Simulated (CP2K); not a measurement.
NbIr (slab)

Input

```
&GLOBAL
  PROJECT nbir_workfunction
  RUN_TYPE ENERGY_FORCE
  PRINT_LEVEL LOW
&END GLOBAL
&FORCE_EVAL
  METHOD QS
  &DFT
    BASIS_SET_FILE_NAME BASIS_MOLOPT_UZH
    POTENTIAL_FILE_NAME POTENTIAL_UZH
    &MGRID
      CUTOFF 675
      REL_CUTOFF 60
      NGRIDS 4
    &END MGRID
    &QS
      METHOD GPW
      EPS_DEFAULT 1.0E-9
    &END QS
    &KPOINTS
      SCHEME MONKHORST-PACK 7 7 1
      GAMMA_CENTERED T
      SYMMETRY T
      SYMMETRY_BACKEND SPGLIB
    &END KPOINTS
    &SCF
      SCF_GUESS ATOMIC
      EPS_SCF 1.0E-6
      MAX_SCF 100
      ADDED_MOS 36
      CHOLESKY OFF
      EPS_EIGVAL 1.0E-7
      &DIAGONALIZATION ON
        ALGORITHM STANDARD
      &END DIAGONALIZATION
      &MIXING ON
        METHOD BROYDEN_MIXING
        ALPHA 0.2
        BETA 1.5
        NBUFFER 8
      &END MIXING
      &SMEAR ON
        METHOD FERMI_DIRAC
        ELECTRONIC_TEMPERATURE 580.23
      &END SMEAR
    &END SCF
    &XC
      &XC_FUNCTIONAL
        &GGA_X_OPTX
        &END GGA_X_OPTX
        &GGA_C_LYP
        &END GGA_C_LYP
      &END XC_FUNCTIONAL
    &END XC
    &PRINT
      &KPOINTS ON
      &END KPOINTS
      &MULLIKEN ON
      &END MULLIKEN
      &MO ON
        ENERGIES T
        OCCUPATION_NUMBERS T
        &EACH
          QS_SCF 0
        &END EACH
        ADD_LAST NUMERIC
      &END MO
      &LOWDIN ON
      &END LOWDIN
      &HIRSHFELD ON
        SHAPE_FUNCTION DENSITY
      &END HIRSHFELD
      &E_DENSITY_CUBE ON
        STRIDE 1
      &END E_DENSITY_CUBE
      &V_HARTREE_CUBE ON
        STRIDE 1
      &END V_HARTREE_CUBE
      &ELF_CUBE ON
        STRIDE 1
      &END ELF_CUBE
    &END PRINT
  &END DFT
  &SUBSYS
    &CELL
      ABC 2.8480000000 2.8480000000 24.6575000000
      ALPHA_BETA_GAMMA 90.0000000000 90.0000000000 90.0000000000
      PERIODIC XYZ
    &END CELL
    &COORD
      Nb  1.4240000000 1.4240000000 7.5000000000
      Ir  0.0000000000 0.0000000000 9.4315000000
      Nb  1.4240000000 1.4240000000 11.3630000000
      Ir  0.0000000000 0.0000000000 13.2945000000
      Nb  1.4240000000 1.4240000000 15.2260000000
      Ir  0.0000000000 0.0000000000 17.1575000000
    &END COORD
    &KIND Nb
      BASIS_SET DZVP-MOLOPT-PBE-GTH-q13
      POTENTIAL GTH-PBE-q13
    &END KIND
    &KIND Ir
      BASIS_SET DZVP-MOLOPT-PBE-GTH-q17
      POTENTIAL GTH-PBE-q17
    &END KIND
    &PRINT
      &ATOMIC_COORDINATES ON
      &END ATOMIC_COORDINATES
      &CELL ON
      &END CELL
    &END PRINT
  &END SUBSYS
  &PRINT
    &FORCES ON
    &END FORCES
  &END PRINT
&END FORCE_EVAL
```

Command:

```sh
OMP_NUM_THREADS=1 mpirun -n 4 cp2k.psmp -i nbir_workfunction.inp -o nbir_workfunction.out
```

Not relaxed (largest force 0.9 eV/Å).

Theory: Kohn-Sham DFT of a periodic cell, OLYP, GTH-PBE with UZH-DZVP basis (CP2K 2026.2).

Predict the valence pseudo-density and electron localisation function between the atoms.

Nb–Ir (2.79 Å): ρ at the midpoint is about 0.37 e/Å³; the ELF is about 0.35 at the midpoint.

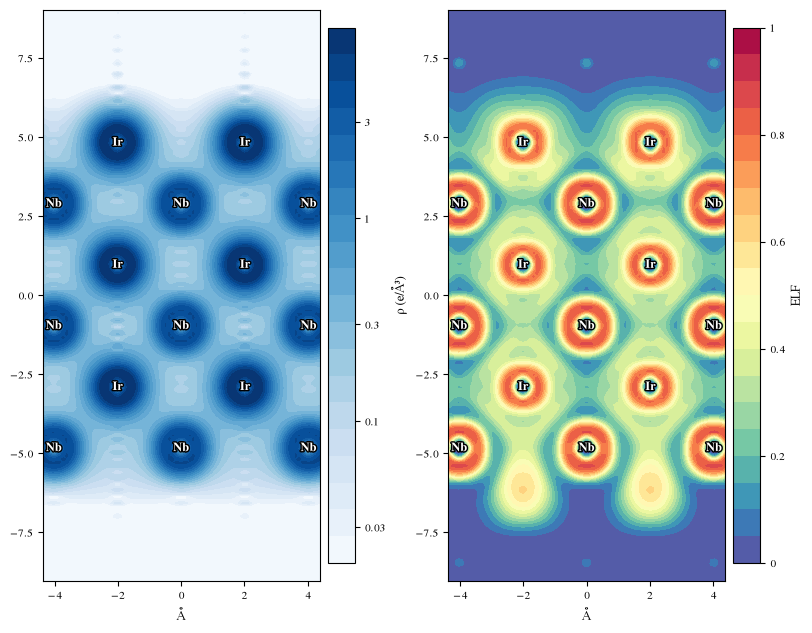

Computed valence pseudo-density and electron localisation function on the (110) plane of the calculation cell, a cut from vacuum to vacuum, in this order. 

Timing: the CP2K run behind this took 57 s (wall time) on 4 MPI ranks of Arm Neoverse V2. The host was shared with other jobs.
